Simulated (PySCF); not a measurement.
# NBrO (nitrosyl bromide) at PBE/STO-6G

Aim: the vertical singlet–triplet gap of NBrO (nitrosyl bromide) at PBE/STO-6G, from 2 runs. Input form: a Python script.

The calculation is run with PySCF 2.14.0.

12 further runs of the same task are left out: 5 that didn't finish, 7 set aside as unsound or not needed.

## (1) Starting point

The species is NBrO (3 atoms), meant as a singlet with charge 0. SMILES: `O=NBr`. The coordinates come from a GFN2-xTB relaxation.

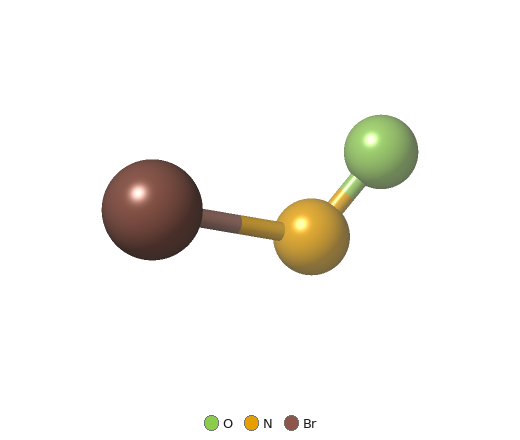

Viewed from a chosen angle; oxygen green, nitrogen amber, bromine brown.

## (2) The energy at PBE/STO-6G

Input file input.py:

```python
from pyscf import gto, dft

system = gto.M(
    atom=[
    ('O', (0.940720, -0.638530, 0.448830)),
    ('N', (-0.074760, -0.582070, -0.103500)),
    ('Br', (-0.865960, 1.220600, -0.345330)),
],
    basis='sto-6g',
    max_memory=1860,
    verbose=4,
)

mf = dft.RKS(system)
mf.xc = 'pbe'
mf.conv_tol = 1e-10
mf.grids.level = 5
mf.kernel()
if not mf.converged:
    mf = mf.newton().run(mf.mo_coeff, mf.mo_occ)

etot = mf.e_tot
print(f'total energy: {etot:.8f} hartree')
```

The run is started by

```sh
$ OMP_NUM_THREADS=1 python input.py
```

What it wrote:

```text
PySCF version 2.14.0

[INPUT] num. atoms = 3
[INPUT] num. electrons = 50
[INPUT] charge = 0
[INPUT] spin (= nelec alpha-beta = 2S) = 0
[INPUT] symmetry False subgroup None
[INPUT] Mole.unit = angstrom
[INPUT] Symbol           X                Y                Z      unit          X                Y                Z       unit  Magmom
[INPUT]  1 O      0.940720000000  -0.638530000000   0.448830000000 AA    1.777703159901  -1.206646822319   0.848165776489 Bohr   0.0
[INPUT]  2 N     -0.074760000000  -0.582070000000  -0.103500000000 AA   -0.141275925072  -1.099952885326  -0.195586653892 Bohr   0.0
[INPUT]  3 Br    -0.865960000000   1.220600000000  -0.345330000000 AA   -1.636427234828   2.306599707644  -0.652579122596 Bohr   0.0

nuclear repulsion = 145.618835898506
number of shells = 14
number of NR pGTOs = 168
number of NR cGTOs = 28
basis = sto-6g
ecp = {}

******** <class 'pyscf.dft.rks.RKS'> ********
method = RKS
initial guess = minao
damping factor = 0
level_shift factor = 0
DIIS = <class 'pyscf.scf.diis.CDIIS'>
diis_start_cycle = 1
diis_space = 8
diis_damp = 0
SCF conv_tol = 1e-10
SCF conv_tol_grad = None
SCF max_cycles = 50
direct_scf = True
direct_scf_tol = 1e-13
XC library pyscf.dft.libxc version 7.0.0
    S. Lehtola, C. Steigemann, M. J.T. Oliveira, and M. A.L. Marques.,  SoftwareX 7, 1–5 (2018)
XC functionals = pbe
    J. P. Perdew, K. Burke, and M. Ernzerhof.,  Phys. Rev. Lett. 77, 3865 (1996)
    J. P. Perdew, K. Burke, and M. Ernzerhof.,  Phys. Rev. Lett. 78, 1396 (1997)
    J. P. Perdew, K. Burke, and M. Ernzerhof.,  Phys. Rev. Lett. 77, 3865 (1996)
    J. P. Perdew, K. Burke, and M. Ernzerhof.,  Phys. Rev. Lett. 78, 1396 (1997)
radial grids:
    Treutler-Ahlrichs [JCP 102, 346 (1995); DOI:10.1063/1.469408] (M4) radial grids

becke partition: Becke, JCP 88, 2547 (1988); DOI:10.1063/1.454033
pruning grids: <function nwchem_prune>
grids dens level: 5
symmetrized grids: False
atomic radii adjust function: <function treutler_atomic_radii_adjust>
small_rho_cutoff = 0
Set gradient conv threshold to 1e-05
Initial guess from minao.
tot grids = 129832
init E= -2687.51518285495
  HOMO = -0.380939400820353  LUMO = -0.192213062867078  gap/eV = 5.13551
cycle= 1 E= -2689.67929258164  delta_E= -2.16  |g|= 0.459  |ddm|= 2.81
  HOMO = -0.0118813122139  LUMO = -0.00548413101875  gap/eV = 0.17408
cycle= 2 E= -2687.18361709631  delta_E=  2.5  |g|= 1.51  |ddm|= 4.66
  HOMO = -0.12043261881998  LUMO = -0.0290580780046571  gap/eV = 2.48643
cycle= 3 E= -2689.79924584854  delta_E= -2.62  |g|= 0.493  |ddm|= 4.19
  HOMO = -0.126251278922261  LUMO = -0.0437689469315227  gap/eV = 2.24446
cycle= 4 E= -2689.86653640599  delta_E= -0.0673  |g|= 0.123  |ddm|= 0.642
  HOMO = -0.13220486183499  LUMO = -0.0540423444370397  gap/eV = 2.12691
cycle= 5 E= -2689.86622550992  delta_E= 0.000311  |g|= 0.0996  |ddm|= 0.271
  HOMO = -0.132235301500106  LUMO = -0.0543004277097145  gap/eV = 2.12072
cycle= 6 E= -2689.86799851269  delta_E= -0.00177  |g|= 0.0783  |ddm|= 0.06
  HOMO = -0.13270393771263  LUMO = -0.0559974545048861  gap/eV = 2.08729
cycle= 7 E= -2689.8694346396  delta_E= -0.00144  |g|= 0.056  |ddm|= 0.0443
  HOMO = -0.133339671841284  LUMO = -0.0612872879594452  gap/eV = 1.96065
cycle= 8 E= -2689.87128339542  delta_E= -0.00185  |g|= 0.00677  |ddm|= 0.139
  HOMO = -0.133317877718757  LUMO = -0.06110756477122  gap/eV = 1.96494
cycle= 9 E= -2689.87129745057  delta_E= -1.41e-05  |g|= 0.000834  |ddm|= 0.0106
  HOMO = -0.133322911167877  LUMO = -0.0611665965062975  gap/eV = 1.96347
cycle= 10 E= -2689.87129781318  delta_E= -3.63e-07  |g|= 1.49e-05  |ddm|= 0.00177
  HOMO = -0.133322312953356  LUMO = -0.0611658257814575  gap/eV = 1.96348
cycle= 11 E= -2689.87129781327  delta_E= -9.46e-11  |g|= 8.31e-06  |ddm|= 3.95e-05
  HOMO = -0.133322696393211  LUMO = -0.0611694331639162  gap/eV = 1.96339
Extra cycle  E= -2689.87129781249  delta_E= 7.82e-10  |g|= 4.01e-05  |ddm|= 0.000103
converged SCF energy = -2689.87129781249
total energy: -2689.87129781 hartree
```

Run time: 4.2 s. Hardware: 1 thread of AMD EPYC 7R43 (Zen 3), shared host; peak memory 0.23 GiB.

## (3) The triplet at the same level

Input file run.py:

```python
from pyscf import gto, dft

molecule = gto.Mole()
molecule.atom = [
    ('O', (0.940720, -0.638530, 0.448830)),
    ('N', (-0.074760, -0.582070, -0.103500)),
    ('Br', (-0.865960, 1.220600, -0.345330)),
]
molecule.max_memory = 1860
molecule.spin = 2
molecule.verbose = 4
molecule.charge = 0
molecule.basis = 'sto-6g'
molecule.build()

ks = dft.UKS(molecule, xc='pbe')
ks.conv_tol = 1e-10
ks.grids.level = 5
ks.kernel()
if not ks.converged:
    ks = ks.newton().run(ks.mo_coeff, ks.mo_occ)

energy = ks.e_tot
print('E(%s) = %.9f' % ('PBE', energy))
```

The run is started by

```sh
$ OMP_NUM_THREADS=1 python run.py
```

What it wrote:

```text
PySCF version 2.14.0

[INPUT] num. atoms = 3
[INPUT] num. electrons = 50
[INPUT] charge = 0
[INPUT] spin (= nelec alpha-beta = 2S) = 2
[INPUT] symmetry False subgroup None
[INPUT] Mole.unit = angstrom
[INPUT] Symbol           X                Y                Z      unit          X                Y                Z       unit  Magmom
[INPUT]  1 O      0.940720000000  -0.638530000000   0.448830000000 AA    1.777703159901  -1.206646822319   0.848165776489 Bohr   0.0
[INPUT]  2 N     -0.074760000000  -0.582070000000  -0.103500000000 AA   -0.141275925072  -1.099952885326  -0.195586653892 Bohr   0.0
[INPUT]  3 Br    -0.865960000000   1.220600000000  -0.345330000000 AA   -1.636427234828   2.306599707644  -0.652579122596 Bohr   0.0

nuclear repulsion = 145.618835898506
number of shells = 14
number of NR pGTOs = 168
number of NR cGTOs = 28
basis = sto-6g
ecp = {}

******** <class 'pyscf.dft.uks.UKS'> ********
method = UKS
initial guess = minao
damping factor = 0
level_shift factor = 0
DIIS = <class 'pyscf.scf.diis.CDIIS'>
diis_start_cycle = 1
diis_space = 8
diis_damp = 0
SCF conv_tol = 1e-10
SCF conv_tol_grad = None
SCF max_cycles = 50
direct_scf = True
direct_scf_tol = 1e-13
number electrons alpha = 26  beta = 24
XC library pyscf.dft.libxc version 7.0.0
    S. Lehtola, C. Steigemann, M. J.T. Oliveira, and M. A.L. Marques.,  SoftwareX 7, 1–5 (2018)
XC functionals = pbe
    J. P. Perdew, K. Burke, and M. Ernzerhof.,  Phys. Rev. Lett. 77, 3865 (1996)
    J. P. Perdew, K. Burke, and M. Ernzerhof.,  Phys. Rev. Lett. 78, 1396 (1997)
    J. P. Perdew, K. Burke, and M. Ernzerhof.,  Phys. Rev. Lett. 77, 3865 (1996)
    J. P. Perdew, K. Burke, and M. Ernzerhof.,  Phys. Rev. Lett. 78, 1396 (1997)
radial grids:
    Treutler-Ahlrichs [JCP 102, 346 (1995); DOI:10.1063/1.469408] (M4) radial grids

becke partition: Becke, JCP 88, 2547 (1988); DOI:10.1063/1.454033
pruning grids: <function nwchem_prune>
grids dens level: 5
symmetrized grids: False
atomic radii adjust function: <function treutler_atomic_radii_adjust>
small_rho_cutoff = 0
Set gradient conv threshold to 1e-05
tot grids = 129832
init E= -2687.51518285495
[... the frontier-level lines of each cycle are left out ...]


cycle= 1 E= -2689.72470667314  delta_E= -2.21  |g|= 0.245  |ddm|= 2.07


cycle= 2 E= -2688.50777739582  delta_E= 1.22  |g|= 1.03  |ddm|= 2.52


cycle= 3 E= -2689.78305885685  delta_E= -1.28  |g|= 0.188  |ddm|= 2.18


cycle= 4 E= -2689.7813738815  delta_E= 0.00168  |g|= 0.174  |ddm|= 0.429


cycle= 5 E= -2689.80262322816  delta_E= -0.0212  |g|= 0.00306  |ddm|= 0.313


cycle= 6 E= -2689.80263724396  delta_E= -1.4e-05  |g|= 0.000759  |ddm|= 0.0176


cycle= 7 E= -2689.80263827679  delta_E= -1.03e-06  |g|= 0.000203  |ddm|= 0.00406


cycle= 8 E= -2689.80263831406  delta_E= -3.73e-08  |g|= 6.08e-05  |ddm|= 0.000575


cycle= 9 E= -2689.80263831963  delta_E= -5.57e-09  |g|= 1.27e-05  |ddm|= 0.000216


cycle= 10 E= -2689.80263831975  delta_E= -1.12e-10  |g|= 5.47e-07  |ddm|= 2.14e-05


cycle= 11 E= -2689.80263831975  delta_E= -1.82e-12  |g|= 1.55e-07  |ddm|= 2.33e-06


Extra cycle  E= -2689.80263831975  delta_E= 9.09e-13  |g|= 3.69e-07  |ddm|= 1.27e-06
converged SCF energy = -2689.80263831975  <S^2> = 2.0016441  2S+1 = 3.0010959
E(PBE) = -2689.802638320
```

Run time: 6 s. Hardware: 1 thread of AMD EPYC 7R43 (Zen 3), shared host; peak memory 0.23 GiB.

## (4) Outcome

At PBE/STO-6G:

| quantity | value |
| --- | --- |
| singlet: total energy | -2689.87130 Eh |
| singlet: dipole moment | 0.78 D |
| singlet: HOMO energy | -3.63 eV |
| singlet: LUMO energy | -1.66 eV |
| singlet: HOMO–LUMO gap | 1.96 eV |
| triplet: total energy | -2689.80264 Eh |
| triplet: dipole moment | 0.35 D |
| triplet: HOMO energy (highest over α and β) | -1.32 eV |
| triplet: ⟨S²⟩ | 2.002 |
| vertical energy of the triplet above the singlet | 1.868 eV |

What this shows: At this shape the triplet lies 1.87 eV (43 kcal/mol) above the singlet. In a minimal basis such a difference can be off by several eV, whatever the method.
